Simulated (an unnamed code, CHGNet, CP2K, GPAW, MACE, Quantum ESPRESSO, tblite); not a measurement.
## GPAW runs on P6_3/mmc (COD entry) MoS2, displaced supercell (54 atoms)

How do the settings of GPAW change the result for P6_3/mmc (COD entry) MoS2, displaced supercell (54 atoms)? A plane-wave run serves as the yardstick.

Method: the method is named at each step, in GPAW 26.7.0.

The database entry behind the starting cell differs from later determinations by our own check (about 0.3 % long), so it need not match the best structure at ambient conditions.

### 1. The structure

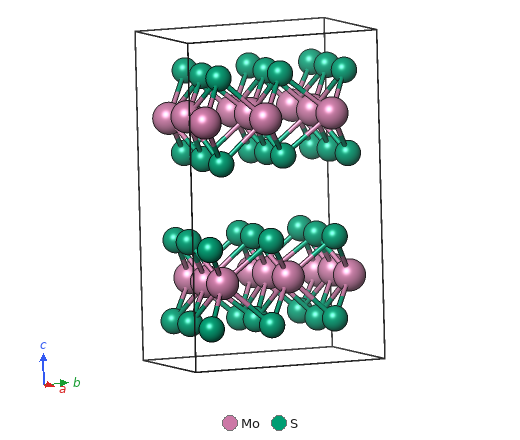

Start, viewed slightly off an axis; molybdenum pink, sulfur teal.

The cell holds 54 atoms: 18 Mo and 36 S. Cell: a = 9.507 Å, b = 9.507 Å, c = 12.324 Å, α = 90.0°, β = 90.0°, γ = 120.0°. It derives from MoS2 (P6_3/mmc (measured, COD)), repeated 3×3×1. P6_3/mmc (COD entry) MoS2 (cell 3.169, 3.169, 12.32, 90, 90, 120), 3 x 3 x 1 conventional cells; every coordinate displaced by a Gaussian of 0.05 Å. Then every atom was moved at random, 0.02 Å r.m.s. a Cartesian component.

The yardstick, on the same geometry:

| Item | Value |
| --- | --- |
| method | Kohn-Sham DFT, PBE, SSSP efficiency 1.3.0 pseudopotentials, plane waves (Quantum ESPRESSO 7.5); sssp-pbe-1.3.0-efficiency, cutoffs 45/360 Ry, Γ point |
| r.m.s. force component | 1.188 eV/Å |
| longest force | 4.818 eV/Å |
| pressure | 4.529 GPa |
| gap (highest filled to lowest empty level) | 0.8429 eV |
| time | 3.4 min on 2 MPI ranks of Arm Neoverse V1, shared host |
| CPU time | 6.8 min |

### 2. PBE, LCAO dzp, h 0.2 Å

Method: Kohn-Sham DFT, PBE, PAW, atomic orbitals (dzp).

run.py reads:

```python
import numpy as np
from ase.io import read
from gpaw import GPAW, FermiDirac

atoms = read("structure.xyz")
atoms.calc = GPAW(
    mode="lcao",
    basis="dzp",
    h=0.2,
    xc="PBE",
    kpts={"size": (1, 1, 1), "gamma": True},
    occupations=FermiDirac(0.05),
    maxiter=200,
    symmetry={"point_group": False},
    txt="gpaw.txt",
)
energy = atoms.get_potential_energy(force_consistent=True)
forces = atoms.get_forces()
print(f"energy {energy:.6f} eV")
print("forces (eV/A)")
for i, (a, f) in enumerate(zip(atoms, forces)):
    print(f"{i:4d} {a.symbol:2s} {f[0]:10.5f} {f[1]:10.5f} {f[2]:10.5f}")
print(f"Fermi level {atoms.calc.get_fermi_level():.4f} eV")
for k in range(len(atoms.calc.get_ibz_k_points())):
    for s in range(atoms.calc.get_number_of_spins()):
        e = atoms.calc.get_eigenvalues(kpt=k, spin=s)
        n = np.searchsorted(e, atoms.calc.get_fermi_level())
        print(f"k {k} spin {s} levels about the Fermi level:", np.round(e[max(n - 6, 0):n], 4).tolist(), "|", np.round(e[n:n + 6], 4).tolist())
```

structure.xyz reads:

```xyz
54
Lattice="9.50700 0.00000 0.00000 -4.75350 8.23330 0.00000 0.00000 0.00000 12.32400" Properties=species:S:1:pos:R:3 pbc="T T T"
Mo 0.03418 1.85653 3.03429
Mo 1.55254 0.87940 9.11052
S 0.05590 1.74250 7.71396
S 1.53105 0.87890 1.51326
S 1.60564 1.01187 4.54386
S -0.00395 1.86361 10.79545
Mo -1.53766 4.59221 3.09111
Mo 0.02339 3.64620 9.21133
S -1.53229 4.63741 7.63891
S 0.02657 3.70210 1.47605
S 0.07729 3.76575 4.63752
S -1.56984 4.64103 10.80741
Mo -3.08640 7.37531 2.96799
Mo -1.62703 6.29024 9.25717
S -3.24374 7.33842 7.60982
S -1.63577 6.37965 1.56724
S -1.58681 6.45622 4.64800
S -3.08545 7.34962 10.78067
Mo 3.16664 1.82195 3.03836
Mo 4.75911 0.90352 9.32076
S 3.23756 1.78753 7.63607
S 4.69508 0.84449 1.56145
S 4.82870 0.83848 4.62754
S 3.17886 1.83487 10.75183
Mo 1.60649 4.52469 3.20202
Mo 3.17762 3.65954 9.26777
S 1.67152 4.57953 7.72604
S 3.14553 3.67872 1.56490
S 3.12153 3.65559 4.67363
S 1.60526 4.61411 10.77894
Mo 0.08975 7.35382 3.13005
Mo 1.64927 6.35989 9.23314
S -0.01935 7.32838 7.67415
S 1.53220 6.37661 1.45744
S 1.49887 6.41308 4.58983
S 0.06061 7.27997 10.81579
Mo 6.33485 1.77107 3.11354
Mo 7.96439 0.91225 9.23326
S 6.36056 1.82829 7.58000
S 7.98303 0.96494 1.50538
S 7.88991 0.99549 4.47053
S 6.28869 1.81643 10.79348
Mo 4.80227 4.60768 3.19155
Mo 6.37682 3.56617 9.22316
S 4.79566 4.53103 7.73960
S 6.31983 3.62487 1.49182
S 6.27001 3.67625 4.63912
S 4.77964 4.49011 10.81382
Mo 3.12001 7.30343 3.09221
Mo 4.81054 6.43087 9.26691
S 3.20933 7.33809 7.66158
S 4.73696 6.36829 1.57377
S 4.83811 6.41160 4.65231
S 3.13812 7.28211 10.77586
```

Command:

```sh
$ OMP_NUM_THREADS=1 python run.py > output.txt
```

The log of the run:

```text
energy -369.430365 eV
forces (eV/A)
   0 Mo   -0.57010    1.24164    0.16626
   1 Mo    2.48707    0.30396    3.43096
   2 S    -1.49001    1.57624   -2.37303
   3 S     0.90148    1.31032   -1.85992
   4 S    -0.14711   -1.17276    1.47065
   5 S     0.46855   -0.58952   -0.07833
   6 Mo   -1.35397   -0.68906   -0.10897
   7 Mo    0.04893    0.74040    0.33303
   8 S    -0.48359   -1.50686   -0.33022
   9 S     0.21757    0.06235    0.53656
  10 S    -1.72869   -1.84119    1.66689
  11 S     0.03501   -2.03050    0.67034
  12 Mo   -2.68401   -1.18874    3.67264
  13 Mo    1.24751    3.70882   -1.36508
  14 S     0.84897   -1.10121   -0.12130
  15 S     2.14675   -0.00769   -1.59286
  16 S     0.26613   -0.06268    0.02626
  17 S    -0.76027    0.09049    0.40098
  18 Mo    0.58134    0.30251    0.50673
  19 Mo    0.41518   -0.37344   -2.74794
  20 S    -0.17777    0.34242    0.29033
  21 S     1.01100    0.71617   -1.19614
  22 S    -1.03524    1.34040    1.57565
  23 S    -0.98382   -0.46705    0.85456
[...]
46 S     1.83507   -0.75092    1.18181
  47 S     0.33927    0.74560    0.05383
  48 Mo    1.37001    0.12028   -1.05925
  49 Mo   -0.98049   -1.12539   -0.08812
  50 S     0.08357   -0.41961    0.03319
  51 S    -0.02081    0.20765   -0.49628
  52 S    -0.23245    1.18725    0.18156
  53 S     1.02531    0.53792    0.77994
Fermi level 8.6840 eV
k 0 spin 0 levels about the Fermi level: [7.2542, 7.5428, 7.5851, 7.7138, 7.7453, 8.2791] | [9.1122, 9.1655, 9.2041, 9.2344, 9.5119, 9.5549]
```

gpaw.txt:

```text
Input parameters:
  mode=LCAO(),
  basis={'default': 'dzp'},
  h=0.2,
  kpts=MonkhorstPack(size=(1, 1, 1), gamma=True),
  maxiter=200,
  occupations=Occupations(name='fermi-dirac', width=0.05, fixmagmom=False),
  symmetry=Symmetry(point_group=False),
  xc=XC(name='PBE')
Unit cell  # Å
| periodic |         x |        y |         z |   lengths |     angles |
|----------|-----------|----------|-----------|-----------|------------|
|      yes |  9.507000 | 0.000000 |  0.000000 |  9.507000 |  90.000000 |
|      yes | -4.753500 | 8.233300 |  0.000000 |  9.506997 |  90.000000 |
|      yes |  0.000000 | 0.000000 | 12.324000 | 12.324000 | 120.000011 |
Number of symmetries: 1
Symmetry operations  # r_c * U_cc + t_c -> r_c
|   | kind |            matrix            |
|---|------|------------------------------|
| 0 |  E   |  1, 0, 0,  0, 1, 0,  0, 0, 1 |
BZ-sampling:
  Number of BZ points: 1
  Number of IBZ points: 1
  Monkhorst-Pack size: [1, 1, 1]
  Monkhorst-Pack shift: [0, 0, 0]
[... lines left out ...]
  Fermi-Dirac:
[... lines left out ...]
FastPoissonSolver using
    Stencil: 8*3+1=25 point O(h^6) finite-difference Laplacian
xc functional:
  name: PBE with 2 nearest neighbor stencil
interpolation: tri-quintic # 5. degree polynomial
convergence criteria:
- Maximum [total energy] change in last 3 cyles: 0.0005 eV / valence electron
- Maximum integral of absolute [dens]ity change: 0.0001 electrons / valence electron
- Maximum integral of absolute [eigenst]ate change: 4e-08 eV^2 / valence electron
maximum number of iterations: 200
SCF iterations
|iter     |      energy | eigst |  dens |
|---------|-------------|-------|-------|
|iter:   1| -388.465732 |      c|       |
|iter:   2| -382.120203 |      c| -1.08 |
|iter:   3| -370.605213 |      c| -1.14 |
|iter:   4| -369.975037 |      c| -1.50 |
|iter:   5| -369.776769 |      c| -1.79 |
|iter:   6| -369.482972 |      c| -1.90 |
|iter:   7| -369.462771 |      c| -2.27 |
|iter:   8| -369.432705c|      c| -2.46 |
|iter:   9| -369.431998c|      c| -2.88 |
|iter:  10| -369.430671c|      c| -3.04 |
|iter:  11| -369.430141c|      c| -3.38 |
|iter:  12| -369.430100c|      c| -3.78 |
|iter:  13| -369.430073c|      c| -4.03c|
Converged in 13 steps
Energy contributions relative to reference atoms: (reference = -2373287.623679)
Energy contributions:
  Kinetic:         281.873327
  Coulomb:        -357.531809
  Zero:              4.521148
  External:          0.000000
  Xc:             -298.292448
  Entropy:          -0.000584
  Spinorbit:         0.000000
  ----------------------------
  Free energy:    -369.430365
  Extrapolated:   -369.430073
dipole moment: (6.766690, 0.319127, -0.318434)  # |e|*Ang
Fermi level: 8.684
Eigenvalues  # (at kpt = [0.000, 0.000, 0.000])
| band index |      eig [eV] | occ [0-2] |
|------------|---------------|-----------|
|          0 |       -53.317 |     2.000 |
|        ... |               |           |
|        226 |         6.898 |     2.000 |
|        227 |         7.114 |     2.000 |
[...]
|        241 |         9.607 |     0.000 |
|        ... |               |           |
|        284 |        11.366 |     0.000 |
Gap: 0.833 eV
Transition (v -> c):
  (s=0, k=0, n=233, [0.00, 0.00, 0.00]) -> (s=0, k=0, n=234, [0.00, 0.00, 0.00])
No difference between direct/indirect transitions
```

Banners, paths, timers and routine set-up lines are dropped from the logs unmarked, and long logs keep their key lines alone; longer cuts are marked.

Against the reference:

| Item | Value |
| --- | --- |
| r.m.s. force component | 1.314 eV/Å |
| r.m.s. difference of force components | 247.4 meV/Å |
| longest difference of force vectors | 773.8 meV/Å |
| force difference over r.m.s. force | 20.82 % |
| slope of forces against the reference's | 1.09 |
| correlation of force components | 0.9855 |
| gap (highest filled to lowest empty level) | 0.8331 eV |
| gap difference | -0.0098 eV |

Length of the force difference by element (eV/Å):

| element | atoms | mean | most |
| --- | --- | --- | --- |
| Mo | 18 | 0.20 | 0.37 |
| S | 36 | 0.49 | 0.77 |

Levels nearest the highest filled one (eV from it): -1.02, -0.74, -0.69, -0.57, -0.53, 0.00, 0.83, 0.89, 0.93, 0.96, 1.23, 1.28.

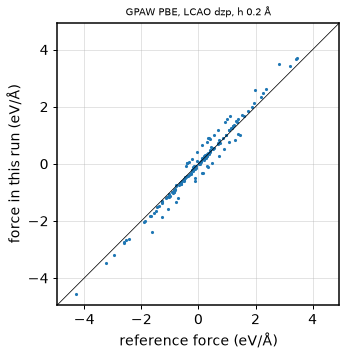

Force components against those of the reference; the line marks equality.

Local excerpt of 13 atoms (numbers count through the whole input) about Mo44, picked at random; x, y, z are measured from there.

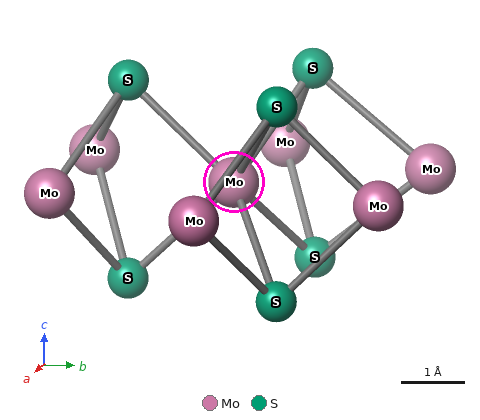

The atoms of the table, within 3.3 Å (arrows a, b, c point along x, y, z); some may hide others; the central atom is ringed.

| atom | x | y | z | distance (Å) | bonds | Fx | Fy | Fz (eV/Å) |
| --- | --- | --- | --- | --- | --- | --- | --- | --- |
| Mo44 | 0.00 | 0.00 | 0.00 | 0.00 | 6 | 0.40 | 1.67 | -0.16 |
| S42 | -0.09 | -1.75 | 1.57 | 2.35 | 3 | 1.18 | -0.31 | 0.91 |
| S45 | -1.58 | 0.96 | -1.48 | 2.37 | 3 | -0.14 | 0.45 | -0.60 |
| S39 | -0.02 | -1.74 | -1.64 | 2.39 | 3 | -0.15 | -0.64 | 1.02 |
| S48 | -1.60 | 0.92 | 1.59 | 2.44 | 3 | 0.34 | 0.75 | 0.05 |
| S12 | 1.56 | 1.07 | 1.58 | 2.47 | 3 | 0.04 | -2.03 | 0.67 |
| S9 | 1.60 | 1.07 | -1.58 | 2.49 | 3 | -0.48 | -1.51 | -0.33 |
| Mo38 | 1.59 | -2.65 | 0.01 | 3.09 | 6 | -1.64 | -0.23 | 0.19 |
| Mo14 | 1.50 | 2.72 | 0.03 | 3.11 | 6 | 1.25 | 3.71 | -1.37 |
| Mo20 | -1.62 | -2.66 | 0.10 | 3.12 | 6 | 0.42 | -0.37 | -2.75 |
| Mo8 | 3.15 | 0.08 | -0.01 | 3.15 | 6 | 0.05 | 0.74 | 0.33 |
| Mo26 | -3.20 | 0.09 | 0.04 | 3.20 | 6 | 0.56 | -0.69 | -0.68 |
| Mo50 | -1.57 | 2.86 | 0.04 | 3.27 | 6 | -0.98 | -1.13 | -0.09 |

Atoms are counted from 1 here, from 0 in the log.

Forces lie 21 % from the reference's.

### 3. RPBE, LCAO dzp, h 0.2 Å

Method: Kohn-Sham DFT, RPBE, PAW, atomic orbitals (dzp).

run.py: that of step 2 with these lines changed.

```diff
@@ -9,3 +9,3 @@
     h=0.2,
-    xc="PBE",
+    xc="RPBE",
     kpts={"size": (1, 1, 1), "gamma": True},
```

structure.xyz is that of step 2.

The log of the run:

```text
energy -344.826102 eV
forces (eV/A)
   0 Mo   -0.57550    1.26257    0.17266
   1 Mo    2.51740    0.30803    3.47838
   2 S    -1.51023    1.60152   -2.50001
   3 S     0.90817    1.32790   -1.97545
   4 S    -0.15387   -1.18817    1.58093
   5 S     0.47739   -0.59577    0.01179
[...]
51 S    -0.02244    0.20839   -0.59312
  52 S    -0.23725    1.21136    0.26782
  53 S     1.03713    0.54638    0.88262
Fermi level 8.7691 eV
k 0 spin 0 levels about the Fermi level: [7.3501, 7.6398, 7.6828, 7.8059, 7.8373, 8.3575] | [9.2039, 9.2573, 9.2959, 9.3256, 9.6134, 9.6535]
```

gpaw.txt:

```text
Input parameters:
  mode=LCAO(),
  basis={'default': 'dzp'},
  h=0.2,
  kpts=MonkhorstPack(size=(1, 1, 1), gamma=True),
  maxiter=200,
  occupations=Occupations(name='fermi-dirac', width=0.05, fixmagmom=False),
[... lines left out ...]
  Fermi-Dirac:
[... lines left out ...]
convergence criteria:
- Maximum [total energy] change in last 3 cyles: 0.0005 eV / valence electron
[... lines left out ...]
Converged in 13 steps
[... lines left out ...]
  Free energy:    -344.826102
[... lines left out ...]
Fermi level: 8.769
[... lines left out ...]
|        ... |               |           |
|        284 |        11.457 |     0.000 |
Gap: 0.846 eV
Transition (v -> c):
  (s=0, k=0, n=233, [0.00, 0.00, 0.00]) -> (s=0, k=0, n=234, [0.00, 0.00, 0.00])
No difference between direct/indirect transitions
```

Against the reference:

```yaml
r_m_s_force_component: 1.341 eV/Å
r_m_s_difference_of_force_components: 295.8 meV/Å
longest_difference_of_force_vectors: 904.7 meV/Å
force_difference_over_r_m_s_force: 24.89 %
slope_of_forces_against_the_reference_s: 1.106
correlation_of_force_components: 0.9799
spacing_of_highest_filled_and_lowest_empty_level: 0.8464 eV
gap_difference: 0.0035 eV
```

Against the first run (21 %), the force difference from the reference is 25 %; the model has changed, so this is no error of the program alone.

### 4. PBE, LCAO dzp, h 0.28 Å

Method: Kohn-Sham DFT, PBE, PAW, atomic orbitals (dzp).

run.py: that of step 3 with these lines changed.

```diff
@@ -8,4 +8,4 @@
     basis="dzp",
-    h=0.2,
-    xc="RPBE",
+    h=0.28,
+    xc="PBE",
     kpts={"size": (1, 1, 1), "gamma": True},
```

structure.xyz is that of step 3.

The log of the run:

```text
energy -344.268963 eV
forces (eV/A)
   0 Mo   -0.57039    1.23316    0.16871
   1 Mo    2.48278    0.30411    3.43750
   2 S    -1.44260    1.52265   -2.26517
   3 S     0.89097    1.30416   -1.94085
   4 S    -0.19014   -1.24258    1.39351
   5 S     0.50411   -0.47190   -0.00462
   6 Mo   -1.33615   -0.70597   -0.10360
   7 Mo    0.04928    0.74415    0.34613
   8 S    -0.48094   -1.60043   -0.22866
   9 S     0.22981    0.06821    0.55353
  10 S    -1.74311   -1.85285    1.64470
  11 S     0.08329   -2.05156    0.61332
  12 Mo   -2.67480   -1.20263    3.66971
  13 Mo    1.24553    3.71187   -1.35479
  14 S     0.80400   -1.15063   -0.08740
  15 S     2.08904   -0.06742   -1.62583
  16 S     0.26794    0.02159    0.01037
  17 S    -0.77152    0.05802    0.43089
  18 Mo    0.58740    0.30274    0.50581
  19 Mo    0.41198   -0.36616   -2.75395
  20 S    -0.14527    0.45836    0.38044
  21 S     1.04673    0.69923   -1.24844
  22 S    -1.01337    1.25117    1.52791
  23 S    -0.98763   -0.42452    0.93406
[...]
46 S     1.78401   -0.76330    1.17011
  47 S     0.24052    0.77932    0.05194
  48 Mo    1.37837    0.11522   -1.07155
  49 Mo   -0.99213   -1.11085   -0.08732
  50 S     0.09098   -0.41573   -0.04647
  51 S    -0.00552    0.18934   -0.54409
  52 S    -0.18634    1.20197    0.18428
  53 S     0.99783    0.47209    0.83466
Fermi level 8.6898 eV
k 0 spin 0 levels about the Fermi level: [7.2603, 7.5505, 7.5928, 7.7218, 7.7534, 8.2884] | [9.1145, 9.1673, 9.2059, 9.2367, 9.5218, 9.5617]
```

gpaw.txt:

```text
Input parameters:
  mode=LCAO(),
  basis={'default': 'dzp'},
  h=0.28,
  kpts=MonkhorstPack(size=(1, 1, 1), gamma=True),
  maxiter=200,
  occupations=Occupations(name='fermi-dirac', width=0.05, fixmagmom=False),
  symmetry=Symmetry(point_group=False),
  xc=XC(name='PBE')
Unit cell  # Å
| periodic |         x |        y |         z |   lengths |     angles |
[... lines left out ...]
  Fermi-Dirac:
[... lines left out ...]
convergence criteria:
- Maximum [total energy] change in last 3 cyles: 0.0005 eV / valence electron
[... lines left out ...]
Converged in 13 steps
[... lines left out ...]
  Free energy:    -344.268963
  Extrapolated:   -344.268652
dipole moment: (6.864864, 0.325945, -0.326739)  # |e|*Ang
Fermi level: 8.690
Eigenvalues  # (at kpt = [0.000, 0.000, 0.000])
| band index |      eig [eV] | occ [0-2] |
|------------|---------------|-----------|
|          0 |       -53.331 |     2.000 |
|        ... |               |           |
|        226 |         6.904 |     2.000 |
|        227 |         7.120 |     2.000 |
[...]
|        241 |         9.616 |     0.000 |
|        ... |               |           |
|        284 |        11.383 |     0.000 |
Gap: 0.826 eV
Transition (v -> c):
  (s=0, k=0, n=233, [0.00, 0.00, 0.00]) -> (s=0, k=0, n=234, [0.00, 0.00, 0.00])
No difference between direct/indirect transitions
```

Numbers from this run, and their distance from the reference:

* r.m.s. force component: 1.313 eV/Å
* r.m.s. difference of force components: 244.1 meV/Å
* longest difference of force vectors: 707.4 meV/Å
* force difference over r.m.s. force: 20.54 %
* slope of forces against the reference's: 1.089
* correlation of force components: 0.9859
* gap (highest filled to lowest empty level): 0.8261 eV
* gap difference: -0.0168 eV
* energy less the same-level run's: 466 meV/atom
* r.m.s. force difference from the same-level run: 46.13 meV/Å

This is a coarse setting, run to see what it loses.

Against the first run (21 %), the force difference from the reference is 21 %: the change moves forces by 46 meV/Å r.m.s., so most of the difference comes from elsewhere.

### 5. PBE, LCAO dzp, h 0.2 Å, other mixer settings

Method: Kohn-Sham DFT, PBE, PAW, atomic orbitals (dzp).

run.py: that of step 4 with these lines changed.

```diff
@@ -2,3 +2,3 @@
 from ase.io import read
-from gpaw import GPAW, FermiDirac
+from gpaw import GPAW, FermiDirac, Mixer
 
@@ -8,3 +8,3 @@
     basis="dzp",
-    h=0.28,
+    h=0.2,
     xc="PBE",
@@ -12,2 +12,3 @@
     occupations=FermiDirac(0.05),
+    mixer=Mixer(0.03, 7, 100),
     maxiter=200,
```

structure.xyz is that of step 4.

The log of the run:

```text
energy -369.430364 eV
forces (eV/A)
   0 Mo   -0.56978    1.24138    0.16537
   1 Mo    2.48790    0.30361    3.43305
   2 S    -1.49282    1.57613   -2.37152
   3 S     0.89986    1.31197   -1.85913
   4 S    -0.14466   -1.17303    1.46970
   5 S     0.46940   -0.58941   -0.07914
[...]
51 S    -0.02050    0.20626   -0.49636
  52 S    -0.22775    1.18695    0.18021
  53 S     1.02289    0.53923    0.77960
Fermi level 8.6842 eV
k 0 spin 0 levels about the Fermi level: [7.2543, 7.5428, 7.5851, 7.7139, 7.7453, 8.2793] | [9.1123, 9.1657, 9.2043, 9.2347, 9.512, 9.5549]
```

gpaw.txt:

```text
Input parameters:
  mode=LCAO(),
  basis={'default': 'dzp'},
  h=0.2,
  kpts=MonkhorstPack(size=(1, 1, 1), gamma=True),
  maxiter=200,
[... lines left out ...]
  occupations=Occupations(name='fermi-dirac', width=0.05, fixmagmom=False),
[... lines left out ...]
  Fermi-Dirac:
[... lines left out ...]
convergence criteria:
- Maximum [total energy] change in last 3 cyles: 0.0005 eV / valence electron
[... lines left out ...]
Converged in 19 steps
[... lines left out ...]
  Free energy:    -369.430364
[... lines left out ...]
Fermi level: 8.684
[... lines left out ...]
|        ... |               |           |
|        284 |        11.366 |     0.000 |
Gap: 0.833 eV
Transition (v -> c):
  (s=0, k=0, n=233, [0.00, 0.00, 0.00]) -> (s=0, k=0, n=234, [0.00, 0.00, 0.00])
No difference between direct/indirect transitions
```

Against the reference:

```
r.m.s. force component                           : 1.314 eV/Å
r.m.s. difference of force components            : 247.1 meV/Å
longest difference of force vectors              : 772.7 meV/Å
force difference over r.m.s. force               : 20.79 %
slope of forces against the reference's          : 1.09
correlation of force components                  : 0.9855
gap (highest filled to lowest empty level) : 0.833 eV
gap difference                                   : -0.0099 eV
energy less the same-level run's                 : 0 meV/atom
r.m.s. force difference from the same-level run  : 1.377 meV/Å
```

Against the first run (21 %), the force difference from the reference is 21 % (19 SCF steps against 13): another solver or mixer reaches the same state.

(Continued in part 2 of 2.)

[Also dropped from logs without a mark: logging warnings of Python, and SIESTA's first energy breakdown and zero terms.]

[Logs are printed without paths, hosts, clocks, repeated set-up lines and the standing remarks that a program may print on its own settings, such as how far it seeks lower states.]

[Hosts, paths, dates, database ids (printed as entryN), source tags and the programs' standing remarks are cut or masked in the printed files.]
